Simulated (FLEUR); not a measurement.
**A series of single points on Ru**

System: Ru (P6₃/mmc, 2 atoms in the cell).
Method: Kohn-Sham DFT of a periodic cell, MJW, all-electron, no spin polarisation (FLEUR MaX-R8.1 (later development tree)).

The 5 runs differ only in the geometry, by an even scaling of the cell at fixed fractional positions. The structure derives from an entry of the Crystallography Open Database.

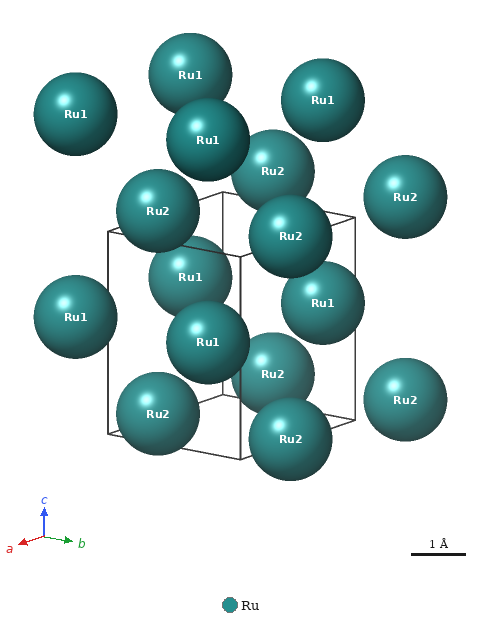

Figure 1. The structure of run 3 (spheres-only view of the cell of the calculation, repeated 2 × 2 × 2, seen at an oblique angle; atoms are numbered from 1 in the order of the input).

## Input of run 3
```
<?xml version="1.0" encoding="UTF-8" standalone="no"?>
<fleurInput fleurInputVersion="0.39">
   <comment>
      Ru                                                                                                  
   </comment>
   <calculationSetup>
      <cutoffs Kmax="4.36" Gmax="13.5" GmaxXC="13.5" numbands="0"/>
      <scfLoop itmax="60" minDistance="0.00001" maxIterBroyd="15" imix="Anderson" alpha="0.05" precondParam="0.0" spinf="2.0" sdNocoIR="T"/>
      <coreElectrons ctail="T" frcor="F" kcrel="0" coretail_lmax="0"/>
      <xcFunctional name="mjw" relativisticCorrections="F"/>
      <magnetism jspins="1"/>
      <soc l_soc="F" theta="0.0" phi="0.0" spav="F"/>
      <expertModes spex="0" secvar="F"/>
      <geometryOptimization l_f="F" forcealpha="1.0" forcemix="BFGS" epsdisp="0.00001" epsforce="0.00001"/>
      <ldaU l_linMix="F" mixParam="0.05" spinf="1.0"/>
   </calculationSetup>
   <cell>
      <bzIntegration valenceElectrons="32.0" mode="hist" fermiSmearingEnergy="0.00183747">
         <kPointListSelection listName="default-1"/>
         <!-- k-points included here -->
         <xi:include xmlns:xi="http://www.w3.org/2001/XInclude" href="kpts.xml"> </xi:include>
      </bzIntegration>
      <!-- symmetry operations included here -->
      <xi:include xmlns:xi="http://www.w3.org/2001/XInclude" href="sym.xml"> </xi:include>
      <bulkLattice scale="1.0000000000">
         <bravaisMatrix>
            <row-1>    5.1132209479426800     0.0000000000000000     0.0000000000000000</row-1>
            <row-2>   -2.5566104739713400     4.4281792361568231     0.0000000000000000</row-2>
            <row-3>    0.0000000000000000     0.0000000000000000     8.0916182929247409</row-3>
         </bravaisMatrix>
      </bulkLattice>
   </cell>
   <atomSpecies>
      <species name="Ruthenium (Ru)" element="Ru" atomicNumber="44">
         <mtSphere radius="2.25" gridPoints="767" logIncrement="0.017"/>
         <atomicCutoffs lmax="9" lnonsphr="7"/>
         <electronConfig flipSpins="F">
            <coreConfig>(1s1/2) (2s1/2) (2p1/2) (2p3/2) (3s1/2) (3p1/2) (3p3/2) (3d3/2) (3d5/2)</coreConfig>
            <valenceConfig>(4s1/2) (4p1/2) (4p3/2) (5s1/2) (4d3/2) (4d5/2)</valenceConfig>
            <stateOccupation state="(5s1/2)" spinUp="0.500000" spinDown="0.500000"/>
            <stateOccupation state="(4d3/2)" spinUp="1.400000" spinDown="1.400000"/>
            <stateOccupation state="(4d5/2)" spinUp="2.100000" spinDown="2.100000"/>
         </electronConfig>
         <energyParameters s="5" p="5" d="4" f="4"/>
         <lo type="SCLO" l="0" n="4" eDeriv="0"/>
         <lo type="SCLO" l="1" n="4" eDeriv="0"/>
         <lo type="SCLO" l="1" n="4" eDeriv="1"/>
         <lo type="SCLO" l="2" n="4" eDeriv="2"/>
         <lo type="SCLO" l="3" n="4" eDeriv="2"/>
      </species>
   </atomSpecies>
   <atomGroups>
      <atomGroup species="Ruthenium (Ru)">
         <relPos label="                   1">-1.000/3.000 1.000/3.000 -1.000/4.000</relPos>
         <relPos label="                   2">1.000/3.000 -1.000/3.000 1.000/4.000</relPos>
         <force calculate="T" relaxXYZ="TTT"/>
      </atomGroup>
   </atomGroups>
   <output dos="F" band="F" slice="F">
      <checks vchk="F" cdinf="F"/>
      <bandDOS minEnergy="-.5*Htr" maxEnergy="0.5*Htr" sigma="0.015" storeEVData="T"/>
      <vacuumDOS vacdos="F" integ="F" star="F" nstars="0" locx1="0.0" locy1="0.0" locx2="0.0" locy2="0.0" nstm="0" tworkf="0.0"/>
      <unfoldingBand unfoldBand="F" supercellX="1" supercellY="1" supercellZ="1"/>
      <plotting iplot="0" polar="F">
         <plot TwoD="T" vec1="  1.0  0.0  0.0" vec2="  0.0  1.0  0.0" vec3="  0.0  0.0  1.0" zero="  0.0  0.0  0.0" file="plot"/>
      </plotting>
      <chargeDensitySlicing numkpt="0" minEigenval="0.0" maxEigenval="0.0" nnne="0" pallst="F"/>
      <specialOutput eonly="F"/>
      <moessbauerParams electricFieldGradient="T" isomerShift="T" coreHyperfine="T" valenceHyperfine="T"/>
      <magneticCircularDichroism mcd="F" energyLo="-10.0" energyUp="0.0"/>
   </output>
  <!-- We include the file relax.xml here to enable relaxations (see documentation) -->
  <xi:include xmlns:xi="http://www.w3.org/2001/XInclude" href="relax.xml"> <xi:fallback/> </xi:include>
</fleurInput>
```

Command:
```bash
inpgen -f crystal.txt -profile fastHighL; fleur_MPI
```

Lattice vectors (Å) and fractional positions of run 3:
```
   2.705800    0.000000    0.000000
  -1.352900    2.343292    0.000000
   0.000000    0.000000    4.281900
Ru  0.666667  0.333333  0.750000
Ru  0.333333  0.666667  0.250000
```

Run 4 has the same physical settings and fractional positions; its lattice vectors (Å) are:
```
   2.741407    0.000000    0.000000
  -1.370703    2.374128    0.000000
   0.000000    0.000000    4.338247
```

## Results, with one run withheld

| run | volume per atom (Å³) | free energy per atom, from the lowest run given (meV) |
| --- | --- | --- |
| 1 | 12.760 | 11.48 |
| 2 | 13.032 | 0.00 |
| 3 | 13.575 | 15.64 |
| 4 | 14.118 | ? |
| 5 | 14.389 | 115.40 |

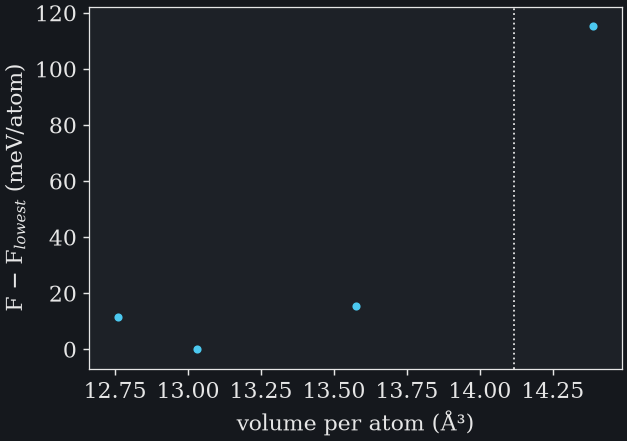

Figure 2. Free energy per atom of the runs given; the dotted line marks run 4.

What should run 4 give?

A quadratic polynomial in V^(−2/3) (the Birch–Murnaghan form), fitted to the 4 runs given, misses them by at most 0.18 meV per atom. With x = V^(−2/3) − 0.17712 Å⁻², it reads F = 6.2194 − 5269.7 x + 1.0192e+06 x² (meV per atom). At run 4 it gives 73.27 meV per atom, and the run itself gives 73.53. The fit has its minimum at 13.127 Å³ per atom, where V d²F/dV² gives 357 GPa. Cell shape and fractional positions are held, so this is the stiffness under even scaling; the relaxed bulk modulus wasn't computed.

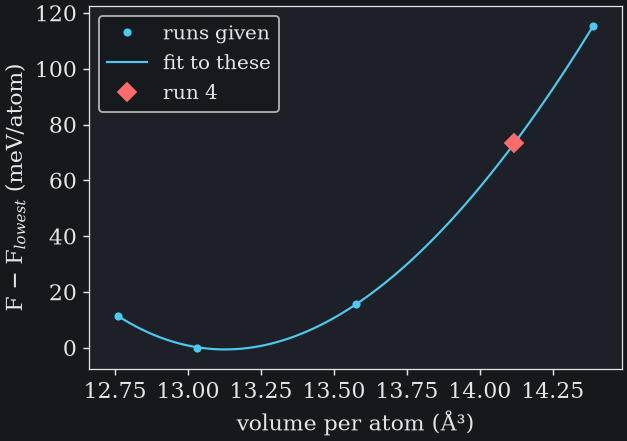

Figure 3. The fit and the withheld run.

## Output (run 4)
```
Welcome to FLEUR        (www.flapw.de)
      MaX-Release 8.1          (www.max-centre.eu)

 ========== k-point set info ==========
 Selected k-point list: default-1
 k-point list type: mesh
 11 x 11 x 6
 Number of k points: 64

 ------------Calculation Setup---------------------------
 Number of MPI-tasks      :            1
 Number of PE/node        :            1
 Number of OMP-threads    :            1
 Most efficient MPI parallelization for:
           1           2           4           8          16          32          64
 Additional eigenvalue parallelization possible
 Number of basis functions:          352
 Approximate size of matrices (H+S) per k-point:         0.002 GB
 --------------------------------------------------------

 Iteration:     1   Distance:      20.00361027 me/bohr^3

 Iteration:     2   Distance:      17.66249405 me/bohr^3

 Iteration:     3   Distance:       5.50372018 me/bohr^3

 Iteration:     4   Distance:       3.98591457 me/bohr^3

 Iteration:     5   Distance:       2.24608946 me/bohr^3

 Iteration:     6   Distance:       0.59134101 me/bohr^3

 Iteration:     7   Distance:       0.12441633 me/bohr^3

 Iteration:     8   Distance:       0.05454862 me/bohr^3

 Iteration:     9   Distance:       0.00756697 me/bohr^3

 Iteration:    10   Distance:       0.00117730 me/bohr^3

 Iteration:    11   Distance:       0.00108902 me/bohr^3

 Iteration:    12   Distance:       0.00022937 me/bohr^3

 Iteration:    13   Distance:       0.00003946 me/bohr^3

 Iteration:    14   Distance:       0.00003456 me/bohr^3

 Iteration:    15   Distance:       0.00000174 me/bohr^3

 ********************************************************************
 Run finished successfully
 Stop message:
   all done
 ********************************************************************
```

Cost: 5 timed runs behind this (MJW equation of state; inputs of 2 atoms) took 22 to 25 s of wall time each (median 23 s), on one thread of Intel Xeon Platinum 8488C (Sapphire Rapids). The hosts were shared with other jobs.
